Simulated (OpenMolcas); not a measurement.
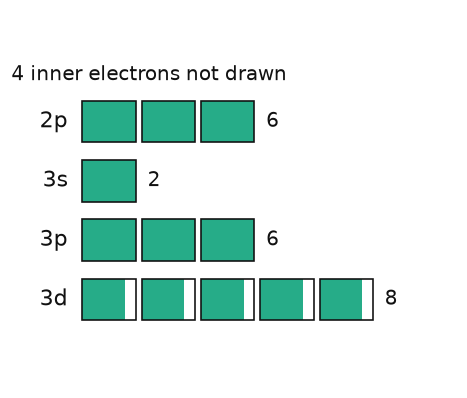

Figure 1. The outer shells of the leading configuration of the lowest level: a box for each of the 2l + 1 orbitals, shaded by the share of the shell that is filled, with the electron count at the right.

# Multiconfigurational calculation, with input and output: Ni²⁺

Ni²⁺, among 4 point charges of −1.2 e at 1.9 Å, square (D4h), whose field is part of the energies. Computed at this level: state-averaged SS-CASPT2, IPEA shift 0.25, imaginary shift 0.1 hartree, closed shells 3s 3p correlated, active space 8 electrons in the shell 3d, basis ANO-RCC-VDZP, DKH2 scalar Hamiltonian, spin-orbit coupling by RASSI with atomic mean-field integrals (OpenMolcas).

## The input
```
&GATEWAY
Coord
1

Ni 0.0 0.0 0.0
Basis=ANO-RCC-VDZP
Group=XYZ
NoMove
AngMom=0.0 0.0 0.0
AMFI
XField
2 Angstrom 0
1.900000 0.000000 0.000000 -1.200000
0.000000 1.900000 0.000000 -1.200000
&SEWARD
&RASSCF
FileOrb=start.orb
Symmetry=1
Spin=3
nActEl=8 0 0
Inactive=3 6
Ras2=5 0
CIRoot=10 10 1
SDav=10
CIMx=300
Iter=120 100
PrWF=0.3
OrbListing=Nothing
MaxOrb=0
>>> COPY $Project.JobIph JOB001
&RASSCF
FileOrb=start.orb
Symmetry=1
Spin=1
nActEl=8 0 0
Inactive=3 6
Ras2=5 0
CIRoot=15 15 1
SDav=15
CIMx=300
Iter=120 100
PrWF=0.3
OrbListing=Nothing
MaxOrb=0
>>> COPY $Project.JobIph JOB002
&RASSI
NrOfJobIphs=2 10 15
1 2 3 4 5 6 7 8 9 10
1 2 3 4 5 6 7 8 9 10 11 12 13 14 15
IphNames
JOB001
JOB002
EJob
SpinOrbit
DIPRint=1.0
SOCoupling=1000.0
Subsets=2
Property=9
'ANGMOM' 1 'ANGMOM' 2 'ANGMOM' 3 'MLTPL  1' 1 'MLTPL  1' 2 'MLTPL  1' 3
'AMFI' 1 'AMFI' 2 'AMFI' 3
SOProperty=3
'ANGMOM' 1 'ANGMOM' 2 'ANGMOM' 3
>>> COPY JOB001 $Project.JobIph
&CASPT2
Multistate=10 1 2 3 4 5 6 7 8 9 10
NoMult
Frozen=2 3
IPEA=0.25
Imaginary=0.1
MaxIter=60
WThr=0.0 0.3 0.05
PrWF=0.5
NoMix
>>> COPY JOB002 $Project.JobIph
&CASPT2
Multistate=15 1 2 3 4 5 6 7 8 9 10 11 12 13 14 15
NoMult
Frozen=2 3
IPEA=0.25
Imaginary=0.1
MaxIter=60
WThr=0.0 0.3 0.05
PrWF=0.5
NoMix
```

The file start.orb holds starting orbitals from an earlier step. A driver script formed the levels outside the program, from RASSI's spin-orbit matrix and the CASPT2 energies (for multi-state variants, the effective Hamiltonian), averaged over the components of each term or state. The log and the time are those of the CASPT2 step.

Hardware: 1 CPU thread, shared host.

Command:
```bash
OMP_NUM_THREADS=1 MOLCAS_MEM=1689 MOLCAS_PROJECT=a pymolcas a.inp > a.log  # once for each step of the input, in one work folder
```

## Log (extracts)
```
--- CASPT2 ---
Orbital specifications:
      -----------------------

      Symmetry species                           1   2
                                                ag  au
      Frozen orbitals                            2   3
      Inactive orbitals                          1   3
      Active orbitals                            5   0
      Secondary orbitals                         7  13
      Deleted orbitals                           0   0
      Number of basis functions                 15  19
Type of calculation                        SS-CASPT2
      Fock operator                              state-specific
      IPEA shift                                 0.25
      Real shift                                 0.00
      Imaginary shift                            0.10
      The input orbitals will be transformed to quasi-canonical
Reference energy:       -1520.8815935680
      E2 (Non-variational):      -0.4703757214
      Shift correction:          -0.0001380597
      E2 (Variational):          -0.4705137810
      Total energy:           -1521.3521073490
      Residual norm:              0.0000004056
      Reference weight:           0.93258
      Contributions to the CASPT2 correlation energy
      Active & Virtual Only:         -0.2358049392
      One Inactive Excited:          -0.1801834741
      Two Inactive Excited:          -0.0543873080
Reference energy:       -1520.8815935680
      E2 (Non-variational):      -0.4703757197
      Shift correction:          -0.0001380596
      E2 (Variational):          -0.4705137793
      Total energy:           -1521.3521073473
      Residual norm:              0.0000004056
      Reference weight:           0.93258
      Contributions to the CASPT2 correlation energy
      Active & Virtual Only:         -0.2358049377
      One Inactive Excited:          -0.1801834739
      Two Inactive Excited:          -0.0543873080
::    CASPT2 Root  1     Total energy:  -1521.35210735
::    CASPT2 Root  2     Total energy:  -1521.35210735
::    CASPT2 Root  3     Total energy:  -1521.34171984
::    CASPT2 Root  4     Total energy:  -1521.34444393
::    CASPT2 Root  5     Total energy:  -1521.33015395
::    CASPT2 Root  6     Total energy:  -1521.33015395
::    CASPT2 Root  7     Total energy:  -1521.32467417
::    CASPT2 Root  8     Total energy:  -1521.27718853
::    CASPT2 Root  9     Total energy:  -1521.23580465
::    CASPT2 Root 10     Total energy:  -1521.23580468
--- CASPT2 ---
Orbital specifications:
      -----------------------

      Symmetry species                           1   2
                                                ag  au
      Frozen orbitals                            2   3
      Inactive orbitals                          1   3
      Active orbitals                            5   0
      Secondary orbitals                         7  13
      Deleted orbitals                           0   0
      Number of basis functions                 15  19
Type of calculation                        SS-CASPT2
      Fock operator                              state-specific
      IPEA shift                                 0.25
      Real shift                                 0.00
      Imaginary shift                            0.10
      The input orbitals will be transformed to quasi-canonical
Reference energy:       -1520.8188123412
      E2 (Non-variational):      -0.4802981549
      Shift correction:          -0.0001403503
      E2 (Variational):          -0.4804385052
      Total energy:           -1521.2992508464
      Residual norm:              0.0000000945
      Reference weight:           0.93139
      Contributions to the CASPT2 correlation energy
      Active & Virtual Only:         -0.2406022180
      One Inactive Excited:          -0.1799158347
      Two Inactive Excited:          -0.0597801021
Reference energy:       -1520.8039540558
      E2 (Non-variational):      -0.4838249729
      Shift correction:          -0.0001444482
      E2 (Variational):          -0.4839694210
      Total energy:           -1521.2879234768
      Residual norm:              0.0000002100
      Reference weight:           0.93013
      Contributions to the CASPT2 correlation energy
      Active & Virtual Only:         -0.2410495096
      One Inactive Excited:          -0.1815642334
      Two Inactive Excited:          -0.0612112299
::    CASPT2 Root  1     Total energy:  -1521.29925085
::    CASPT2 Root  2     Total energy:  -1521.28792348
::    CASPT2 Root  3     Total energy:  -1521.28792347
::    CASPT2 Root  4     Total energy:  -1521.27578784
::    CASPT2 Root  5     Total energy:  -1521.27324301
::    CASPT2 Root  6     Total energy:  -1521.26514465
::    CASPT2 Root  7     Total energy:  -1521.26197904
::    CASPT2 Root  8     Total energy:  -1521.24334653
::    CASPT2 Root  9     Total energy:  -1521.24334654
::    CASPT2 Root 10     Total energy:  -1521.21578358
::    CASPT2 Root 11     Total energy:  -1521.21395481
::    CASPT2 Root 12     Total energy:  -1521.19783023
::    CASPT2 Root 13     Total energy:  -1521.19783023
::    CASPT2 Root 14     Total energy:  -1521.19345932
::    CASPT2 Root 15     Total energy:  -1521.09258257
```

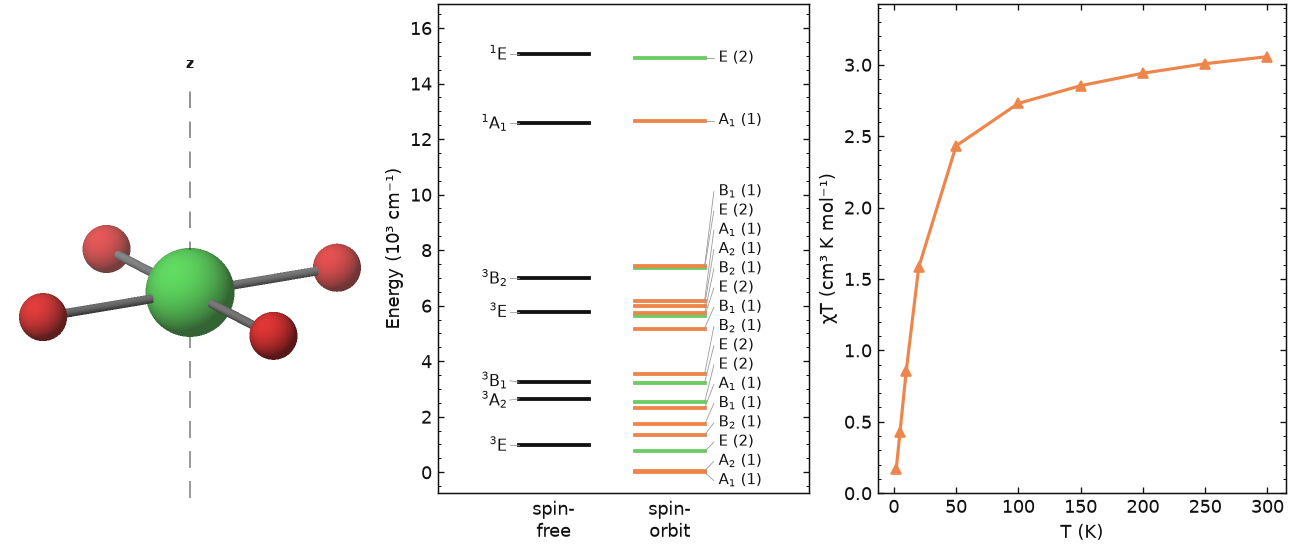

Figure 2. Ni²⁺ (3d⁸) among 4 point charges of −1.2 e at 1.9 Å, arranged as: square (D4h), with its levels and susceptibility. Labels give the representation in O, Td, D4 or D3 as the site allows (double group for half-integer spin) where it could be assigned and, in brackets, the degeneracy; spin-free states, where drawn, share the zero of the spin-orbit levels. Powder susceptibility by Van Vleck's formula. The ground level is A₁, non-degenerate, 100 % from states of spin multiplicity 3. The next level lies at 44 cm⁻¹ (A₂). The lowest spin-free state is ³E, from the free-ion F term; of the same spin there follow at 1,680 cm⁻¹ (³A₂), 2,280 cm⁻¹ (³B₁) and 4,820 cm⁻¹ (³E) above it. χT is 0.172 cm³ K mol⁻¹ at 2 K and 3.06 at 300 K, an effective moment of 4.94 μB.

## Summary

- outcome: converged
- energy of the lowest spin-free term: −1521.35211 hartree
- energy of the lowest spin-orbit level: −1521.35651 hartree
- CASPT2 correlation energy: −0.4705 hartree
- largest spread among components of a term: 0.0 cm⁻¹
- lowest reference weight: 0.926
- wall time: 2.2 s

## Remarks

Limits: point charges lack covalency, field too small at true ligand charges.
